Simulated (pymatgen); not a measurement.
# X-ray and neutron powder patterns of SrZn₂Ge₂

SrZn₂Ge₂ in the tetragonal space group I4/mmm; a = 4.390 Å and c = 10.525 Å (computed by DFT). The two patterns below are simulations from the same structure, for X-rays of 0.4592 Å and neutrons of 2.41 Å (without magnetic scattering). The axis Q = 4π sin θ/λ doesn’t depend on the wavelength, so lines of the same planes stand at the same place.

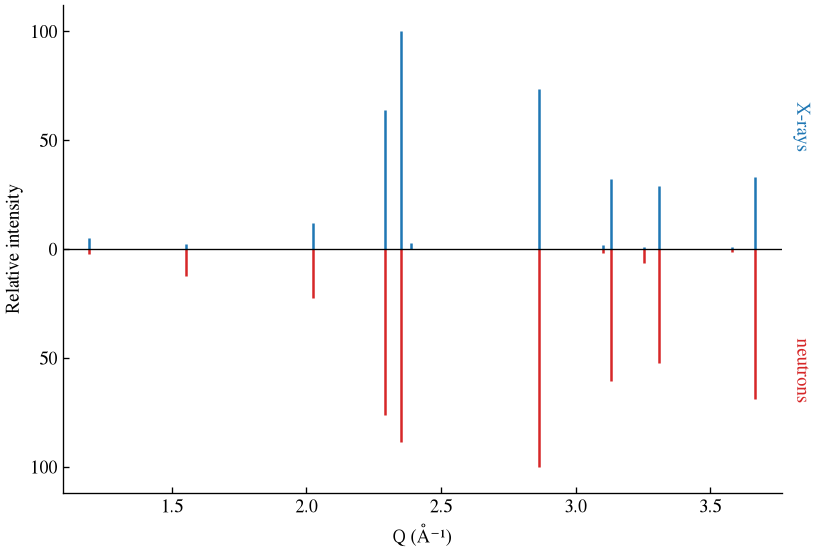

In the range that both cover, (112) (d = 2.674 Å) is the strongest line with X-rays and (200) (d = 2.195 Å) with neutrons. (213) goes from 33 % with X-rays to 69 % with neutrons. X-rays scatter from electrons, so Sr with 38 of them outweighs Zn with 30, and the atoms' scattering falls off towards high Q. Neutrons scatter from nuclei, without such a fall-off, and with scattering lengths that have nothing to do with the number of electrons: 7.0 fm for Sr, 8.2 fm for Ge and 5.7 fm for Zn. The X-ray pattern was computed with B factors of 0.7 to 0.8 Å², the neutron pattern with B factors of 0.8 to 0.9 Å². Both patterns are scaled to their strongest line in the range shown; lines under about 1 % are missing. The structure is taken as given: this run doesn't tell whether it is the form that the compound takes at room conditions.

What the underlying runs cost (pymatgen, SrZn2Ge2), all on 1 thread of Arm Neoverse N1, shared host:

| run | wall time |
| --- | --- |
| X-ray powder pattern | 2.5 s |
| neutron powder pattern | 2.5 s |
